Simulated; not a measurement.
# Au on a Si site in Si, part 3 of 4

Aim: make a Au on a Si site in a supercell of 32 atoms of Si, relax it, in the charges +1, 0, -1, and find its formation energy, moment and surroundings.

DFT PBE, scalar-relativistic, plane waves, PAW. Earlier steps stand in the parts before.

## 11. Relaxing the defect, charge +1

The start is the relaxed geometry of the nearest charge, nudged a little.

input.yaml reads:

```yaml
crystal:
  lattice:
    - [-5.4700937642, 5.4700937642, -5.4700937642]
    - [5.4700937642, -5.4700937642, -5.4700937642]
    - [-5.4700937642, -5.4700937642, 5.4700937642]
  atoms:
    - { symbol: Au, position: [0.5055329996, 0.0104130939, 0.2494750275] }
    - { symbol: Si, position: [0.2478512385, 0.0084652282, 0.5082674808] }
    - { symbol: Si, position: [0.0044912985, 0.0054307248, 0.7497657639] }
    - { symbol: Si, position: [0.7440519821, 0.737213231, 0.2416029269] }
    - { symbol: Si, position: [0.7542227499, -0.0067593952, -0.0107975914] }
    - { symbol: Si, position: [0.4958837203, 0.7577815963, 0.4890275884] }
    - { symbol: Si, position: [0.2433321207, 0.7361650598, 0.7396691153] }
    - { symbol: Si, position: [0.0021976288, 0.5030177926, 0.249779912] }
    - { symbol: Si, position: [0.0182121488, 0.7576305153, 0.010530191] }
    - { symbol: Si, position: [0.7530462935, 0.5153334272, 0.5105892865] }
    - { symbol: Si, position: [0.502473374, 0.5032341716, 0.7500702427] }
    - { symbol: Si, position: [0.2447934927, 0.2529452335, 0.2581365974] }
    - { symbol: Si, position: [0.2492623276, 0.4904766798, -0.0082085011] }
    - { symbol: Si, position: [-0.02498544, 0.2365512214, 0.4874624133] }
    - { symbol: Si, position: [0.7453714235, 0.2539288145, 0.7597624175] }
    - { symbol: Si, position: [0.4981076481, 0.2386020202, 0.0126753167] }
    - { symbol: Si, position: [0.7432010764, 0.2740110533, 0.5177788626] }
    - { symbol: Si, position: [0.4969996262, 0.2520183868, 0.761616164] }
    - { symbol: Si, position: [0.2530824469, 0.2483489994, 0.0110382421] }
    - { symbol: Si, position: [-0.0136803906, -0.0071017717, 0.4886376373] }
    - { symbol: Si, position: [-0.0124992113, 0.2453406205, 0.2460585516] }
    - { symbol: Si, position: [0.7492022334, 0.0018294932, 0.7409067505] }
    - { symbol: Si, position: [0.5068765434, -0.0206601351, -0.0211426736] }
    - { symbol: Si, position: [0.2506377015, 0.7588310688, 0.4992196391] }
    - { symbol: Si, position: [0.2651915685, 0.0184360325, 0.2703826053] }
    - { symbol: Si, position: [0.0101688264, 0.7589916048, 0.7585160763] }
    - { symbol: Si, position: [0.7599022701, 0.7526771279, 0.0038706966] }
    - { symbol: Si, position: [0.4978719607, 0.5062667411, 0.4959793621] }
    - { symbol: Si, position: [0.4949730144, 0.7453929883, 0.2301871575] }
    - { symbol: Si, position: [0.2397569438, 0.4863544151, 0.7386249102] }
    - { symbol: Si, position: [0.0084398044, 0.5020247312, 0.0002547627] }
    - { symbol: Si, position: [0.7484865665, 0.4921091785, 0.253962927] }
  host:
    lattice:
      - [0.0, 2.7350468821, 2.7350468821]
      - [2.7350468821, 0.0, 2.7350468821]
      - [2.7350468821, 2.7350468821, 0.0]
    atoms:
      - { symbol: Si, position: [0.75, 0.75, 0.75] }
      - { symbol: Si, position: [0.5, 0.5, 0.5] }
total_charge: 1
basis:
  ecutwfc: 420
  xc_grid: 2
kpoints:
  mp_grid: { grid: [1, 1, 1], shift: [0.0, 0.0, 0.0] }
hamiltonian:
  xc: pbe
scf:
  occupations: { method: gaussian, width: 0.01 }
output:
  forces: true
  stress: false
  eigenvalues: true
  charged_corrections:
    defect_position: [0.5, 0.0, 0.25]
    epsilon: [[12.9823, 0.0, 0.0], [0.0, 12.9823, 0.0], [0.0, 0.0, 12.9823]]
relax:
  adjacent_minimum: "off"
  f_tol: 0.025
  max_steps: 45
```

Command:

```sh
$ dft run input.yaml --threads 4 --pin off --max-ram 8192MiB --backend cpu --events-out ev --progress --plain --runs-dir out
```

What it wrote, cut to the lines that bear on the results:

```text
Warning: RAYON_NUM_THREADS=4 ignored (pool sized by the plan → 4); use --threads N
[...]
Pseudopotentials: kind: paw
Pseudopotential: Au, paw, valence charge 19, recommended cutoff 420 eV (normal), Au.paw
Pseudopotential: Si, paw, valence charge 4, recommended cutoff 420 eV (normal), Si.paw
Functional definition: PBE
[...]
Crystal: 32 atoms, lattice volume = 654.703 Å³
[...]
relax step   3: F+E_penalty+E_count = -32861.63631606 eV  Δ(F+E_penalty+E_count) = +3.316e-2 eV  max|allowed force component| = 2.135e-1 eV/Å  Δτ_max = 0.1296 Å  (7 SCF iters, dr2 threshold 3.44e-6 eV, rejected (line search))
[...]
relax step   4: F+E_penalty+E_count = -32861.69094568 eV  Δ(F+E_penalty+E_count) = -2.147e-2 eV  max|allowed force component| = 2.781e-2 eV/Å  Δτ_max = 0.0430 Å  (8 SCF iters, accepted)
```

## 12. The log goes on: Au on a Si site (a), charge +1, atoms relaxed at the host's cell

The log, continued:

```text
SCF iter   1: F=—  HF=-32861.692457 eV  |F-HF|=—  |Δ(HF+E_count)|=         —  Δρ=7.64e-4  dr2=2.88e-3  ethr=1.84e-5  ⟨swp⟩=3.0  Hψ=209  notcnv=0  defer=24
preconditioner: auto → Resta (q_TF=auto, 2.115 Å⁻¹)  ε∞=5.7  [insulator: Δε(μ)=0.506 eV  Ē_g=7.762 eV  σ=0.010 eV  W_gap=1.00  n_scr=86 (ndim 8)  ℏωp=16.8 eV  f_vac=0.000  D(μ)=0.00/eV (n_scr^D=0)  ε∞_Penn≈5.7]
SCF iter   2: F=—  HF=-32861.692194 eV  |F-HF|=—  |Δ(HF+E_count)|=   2.63e-4  Δρ=4.30e-4  dr2=8.42e-4  ethr=2.03e-6  ⟨swp⟩=1.0  Hψ=119  notcnv=0  defer=24
SCF iter   3: F=—  HF=-32861.692152 eV  |F-HF|=—  |Δ(HF+E_count)|=   4.14e-5  Δρ=4.27e-5  dr2=1.54e-5  ethr=5.93e-7  ⟨swp⟩=2.0  Hψ=135  notcnv=0  defer=24
SCF iter   4: F=—  HF=-32861.692394 eV  |F-HF|=—  |Δ(HF+E_count)|=   2.41e-4  Δρ=1.26e-5  dr2=1.47e-6  ethr=1.09e-8  ⟨swp⟩=2.0  Hψ=116  notcnv=0  defer=24
SCF iter   5: F=—  HF=-32861.692394 eV  |F-HF|=—  |Δ(HF+E_count)|=   6.67e-7  Δρ=6.90e-6  dr2=5.44e-7  ethr=1.04e-9  ⟨swp⟩=2.0  Hψ=149  notcnv=0  defer=24
SCF iter   6: F=-32861.692394 eV  HF=-32861.692394 eV  |F-HF|=3.30e-8  |Δ(HF+E_count)|=   3.47e-8  Δρ=2.89e-6  dr2=1.00e-7  ethr=7.04e-11  ⟨swp⟩=12.0  Hψ=615  notcnv=0
SCF 5 converged in 6 iterations: F = -32861.692394 eV  dr2 = 1.00e-7
relax step   5: F+E_penalty+E_count = -32861.69239418 eV  Δ(F+E_penalty+E_count) = -1.449e-3 eV  max|allowed force component| = 1.560e-2 eV/Å  Δτ_max = 0.0165 Å  (6 SCF iters, accepted)
SCF converged after 6 iterations
Free energy (F): -32861.692394 eV
Harris-Foulkes:  -32861.692394 eV  (|F-HF|=3.30e-8)
Internal energy: -32861.692394 eV  (E = F + TS)
E sigma→0 (E₀):  -32861.692394 eV
Fermi energy:    6.969013 eV
--- Per-component energies (eV) ---
  E_band       = -330.381805
  E_kinetic    = 1838.793997
  E_local      = -5102.131120  (includes V_loc(G=0)·N_el)
  E_nonlocal   = 866.288566
  E_hartree    = 2104.313741
  E_xc         = -1925.474476
  E_vxc        = -1707.075374  (∫ρ·V_xc dr)
  E_paw        = -25599.936996  (= ΣΔE_a)
  E_vpaw       = -434.865406  (= ΣTr[D̂ρ^β])
  E_aug_tail   = 0.001648  (compensation charges beyond the density's cutoff)
  E_ewald      = -5043.547755
  E_smearing   = -0.000000  (= −TS)
  E_closure    = 0.000000  (closes the sum)
  E_deformation_potential = 12.572259  (in the stress; not in F)
  Σ components = -32861.692394   (vs F -32861.692394, Δ=0.00e0)
--- Forces (eV/Å), atoms counted from 1 ---
  atom   1  Au     0.00157795     0.00163123    -0.00885992
  atom   2  Si     0.00229056     0.00563538    -0.00741248
  atom   3  Si    -0.00008452    -0.00066110     0.00069654
  atom   4  Si    -0.00417018     0.00206388     0.00024697
  atom   5  Si     0.00638379     0.00254101     0.00256048
  atom   6  Si     0.00641070     0.00803068     0.00155917
  atom   7  Si     0.00133880     0.00043484    -0.00994398
  atom   8  Si    -0.00207497    -0.00145599     0.00733213
  atom   9  Si    -0.00362822    -0.00171264     0.00448370
  atom  10  Si    -0.00895611    -0.00028990     0.00213682
  atom  11  Si    -0.00261663     0.00294986     0.00823497
  atom  12  Si     0.00285844     0.00129758     0.00256676
  atom  13  Si    -0.00169545    -0.00329008    -0.00552164
  atom  14  Si    -0.00295910     0.00866926     0.00818204
  atom  15  Si     0.00074468     0.00250329    -0.00932037
  atom  16  Si    -0.00125053    -0.00902314     0.00814599
  atom  17  Si     0.01299207    -0.01046589    -0.00293189
  atom  18  Si    -0.00637658     0.00148447    -0.00154866
  atom  19  Si     0.00100006    -0.00190746     0.00233433
  atom  20  Si    -0.00193966     0.00321919     0.00614698
  atom  21  Si    -0.00877960    -0.00154457    -0.01000954
  atom  22  Si     0.00000965    -0.00089562    -0.00836970
  atom  23  Si    -0.01315663     0.00360024     0.00567285
  atom  24  Si     0.00210272     0.00208007     0.00459255
  atom  25  Si     0.01559506    -0.01104873    -0.00184791
  atom  26  Si     0.00342065     0.00088356    -0.00510209
  atom  27  Si    -0.00211428    -0.00371821     0.00065530
  atom  28  Si     0.00079970     0.00046458     0.00323375
  atom  29  Si    -0.01344392     0.00347182     0.00305813
  atom  30  Si     0.00768684    -0.00637643    -0.00003469
  atom  31  Si    -0.00141508    -0.00136913     0.00591174
  atom  32  Si     0.00945133     0.00279763    -0.00685603
  max |Σ_I F_I| component: 7.70e-6 eV/Å
--- Charged-cell corrections in eV (Makov–Payne, q = +1.000 e, ε = 12.982) ---
  F (periodic)     = -32861.692394  (uncorrected; the corrections below are reported, never added to it)
  E_corr1          = +0.184483  (monopole, q²α_M/2εL)
  F Makov-Payne    = -32861.507912  (F + E_corr1; no measured alignment; for a localised charge, not one spread in a band: unchecked)
  no potential alignment in this run, which stands beside a crystal: run the host's input off dft write-host-input, and read the two finished runs by dft place-levels (neither reads a slab, a wire or a sheet, whose cell leaves a vacuum)
--- Band table (eV) ---
  k-point 0: bands = ["-100.2290", "-51.6670", "-51.6068", "-51.6064", "-5.4155", "-3.5307", "-3.5296", "-3.5145", "-3.4842", "-3.4796", "-3.4781", "-3.4630", "-3.4388", "-3.4207", "-3.3864", "-3.3857", "-2.7418", "-1.4692", "-1.4324", "-1.4322", "-1.4015", "-1.3933", "-0.8603", "0.1962", "0.1982", "0.3846", "0.8566", "0.8688", "0.8814", "0.8824", "0.8893", "0.9377", "0.9385", "0.9514", "1.2191", "1.3390", "1.6985", "1.6988", "1.7590", "2.0216", "2.6687", "2.6822", "2.6826", "2.8275", "2.8416", "2.8531", "2.8544", "2.9976", "2.9979", "2.9984", "3.0091", "3.0390", "3.5406", "3.5749", "3.5753", "3.8622", "3.8627", "3.8881", "4.9783", "4.9786", "5.0221", "5.0226", "5.0514", "5.0560", "5.1123", "5.1145", "5.3691", "5.7346", "5.7354", "5.8078", "6.7157", "7.2223", "7.2320", "7.2493", "7.2522", "7.2754", "7.3382", "7.3405", "7.4149", "8.7244", "8.7253", "8.7292", "8.8061", "8.8067", "8.8419", "8.8447", "8.8566", "8.8573", "9.0390", "9.0705", "9.1560", "9.1831", "9.4320", "9.4325", "9.8745", "11.0433", "11.0450", "11.0464", "11.0572", "11.0845", "11.0854", "11.1216", "11.1274"]
--- Relaxed structure (5 steps of the walk, 4 accepted, 0 SCFs on fresh bases) ---
  F+E_penalty+E_count = -32861.69239418 eV   max|allowed force component| = 1.560e-2 eV/Å
  atoms:
    - { symbol: Au, position: [0.49933952982205965, 0.0002259075080222328, 0.24969055454376357] }
    - { symbol: Si, position: [0.2475268752812337, 0.009389309295747716, 0.5107035067099046] }
    - { symbol: Si, position: [-0.0005686996739334704, 0.0003548621422280185, 0.7496856380706558] }
    - { symbol: Si, position: [0.7510843333474825, 0.7398737354913593, 0.24091611295970172] }
    - { symbol: Si, position: [0.7511980510505873, -0.008433966206497834, -0.010503986671870857] }
    - { symbol: Si, position: [0.499512433926367, 0.7634594845652836, 0.4884271193027479] }
    - { symbol: Si, position: [0.24750398009487723, 0.7395586080302081, 0.7376082337055576] }
    - { symbol: Si, position: [-0.00024181368252462754, 0.5006946858685044, 0.2496596476213921] }
    - { symbol: Si, position: [0.02382662931813828, 0.762205144981364, 0.011421202011251852] }
    - { symbol: Si, position: [0.7508790571961925, 0.5125178660285872, 0.5101361894358264] }
    - { symbol: Si, position: [0.4997946656344312, 0.5007600216545367, 0.7496623294219624] }
    - { symbol: Si, position: [0.24775623420781367, 0.26100613354679675, 0.25877650413976233] }
    - { symbol: Si, position: [0.24751940200415784, 0.48768424529584287, -0.01108101185359904] }
    - { symbol: Si, position: [-0.024593615742163386, 0.23828673429173852, 0.4872960632316928] }
    - { symbol: Si, position: [0.7508386479049293, 0.2607899031710328, 0.7621513566448902] }
    - { symbol: Si, position: [0.4996720405657287, 0.23918871182555912, 0.012391026572099048] }
    - { symbol: Si, position: [0.7381946862742578, 0.26293392755716866, 0.5125341234314863] }
    - { symbol: Si, position: [0.49929607903372847, 0.25273872919885637, 0.761489276390499] }
    - { symbol: Si, position: [0.24939162139069398, 0.24349236398199062, 0.005442606638506737] }
    - { symbol: Si, position: [-0.013123202510296167, -0.0050071823109158475, 0.49408014592700544] }
    - { symbol: Si, position: [-0.012963188350733464, 0.24497004387197577, 0.2440417736513382] }
    - { symbol: Si, position: [0.7496198579146629, 0.006129611560451289, 0.7434344378057621] }
    - { symbol: Si, position: [0.4993079601864653, -0.023207841805752416, -0.013082531880030501] }
    - { symbol: Si, position: [0.24944538111999492, 0.7562725063259073, 0.49338781669925924] }
    - { symbol: Si, position: [0.2609743529769789, 0.02437460377475802, 0.27408711204612063] }
    - { symbol: Si, position: [0.01155310899936874, 0.756952915206007, 0.7563012083418933] }
    - { symbol: Si, position: [0.7593186171961802, 0.7484075426655333, -0.002191508853645271] }
    - { symbol: Si, position: [0.4994225350138577, 0.5124640354654798, 0.5016559183302525] }
    - { symbol: Si, position: [0.49915370370704315, 0.7375581834311205, 0.22566597524019008] }
    - { symbol: Si, position: [0.2401492248511382, 0.4886232156768398, 0.7381096064206645] }
    - { symbol: Si, position: [0.011783028279504254, 0.5071080552338185, 0.006169533374766861] }
    - { symbol: Si, position: [0.7498844699617778, 0.49392785217644747, 0.25563387929019216] }
```

Run time: 12 s. Hardware: 4 threads of Arm Neoverse V1, shared host; peak memory 0.64 GiB.

Step by step:

```tsv
step	energy from step 1 (eV/cell)	largest force component (eV/Å)
1	0.0000	0.8707
2	-0.1263	0.2345
3x	-0.0932	0.2135
4	-0.1478	0.0278
5	-0.1493	0.0156
```

Step 1 is the start. 1 step was tried and not accepted (marked x).

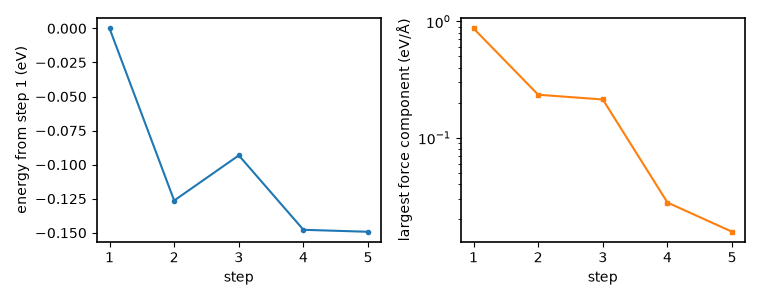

Energy and largest force along the relaxation.

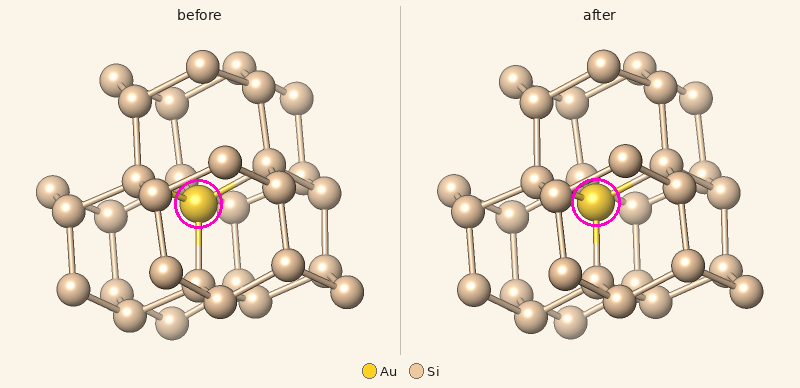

The structure before (left) and after (right), drawn at the same scale. Each atom of the cell is drawn once, at one copy chosen for all pictures, so bonds across the cell's faces may be missing.

Largest move: Si23, 0.12 Å.

## 13. Relaxing the defect, charge -1

The start is the relaxed geometry of the nearest charge, nudged a little.

input.yaml: that of step 11 with these lines changed.

```diff
@@ -46,3 +46,3 @@
       - { symbol: Si, position: [0.5, 0.5, 0.5] }
-total_charge: 1
+total_charge: -1
 basis:
```

Command:

```sh
$ dft run input.yaml --threads 4 --pin off --max-ram 8192MiB --backend cpu --events-out ev --progress --plain --runs-dir out
```

What it wrote, cut to the lines that bear on the results:

```text
Warning: RAYON_NUM_THREADS=4 ignored (pool sized by the plan → 4); use --threads N
[...]
[... 4 set-up lines as earlier in the session ...]
[...]
Crystal: 32 atoms, lattice volume = 654.703 Å³
[...]
relax step  16: F+E_penalty+E_count = -32847.68389301 eV  Δ(F+E_penalty+E_count) = -1.330e-3 eV  max|allowed force component| = 7.608e-2 eV/Å  Δτ_max = 0.1000 Å  (7 SCF iters, dr2 threshold 6.33e-7 eV, accepted)
relax step  17: F+E_penalty+E_count = -32847.69006095 eV  Δ(F+E_penalty+E_count) = -6.168e-3 eV  max|allowed force component| = 1.197e-1 eV/Å  Δτ_max = 0.0915 Å  (6 SCF iters, dr2 threshold 1.44e-6 eV, accepted)
```

[end of part 3 of 4]
